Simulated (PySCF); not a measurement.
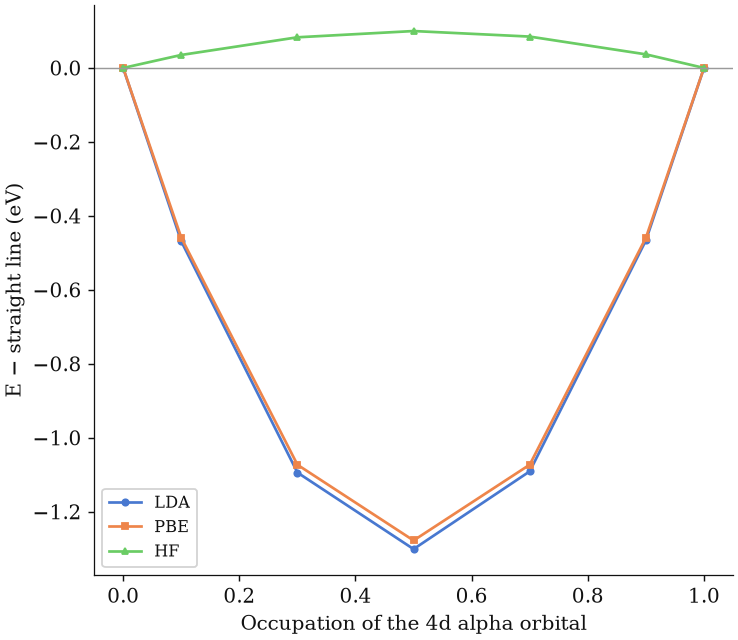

One 4d alpha orbital of Zr²⁺ ([Kr] 4d²) is emptied in steps. The plot gives the energy less the straight line between the integer ends. PySCF, jorge-DZP-DKH, spin-free X2C-1e, unrestricted single determinants, no spin-orbit coupling.

### Describe the curvature of each method.

LDA: convex (delocalisation error), largest departure −1.3 eV, removal energy 22.70 eV; PBE: convex (delocalisation error), largest departure −1.3 eV, removal energy 22.73 eV; HF: concave (localisation error), largest departure 0.10 eV, removal energy 21.67 eV. The NIST semi-empirical removal energy is 23.17 eV. The exact energy is a straight line between whole electron numbers.

Cost: 3 timed runs behind this needed 0.5 to 6.5 s of wall time each, on one thread of Arm Neoverse V1. The hosts were shared with other jobs, which can slow a run.
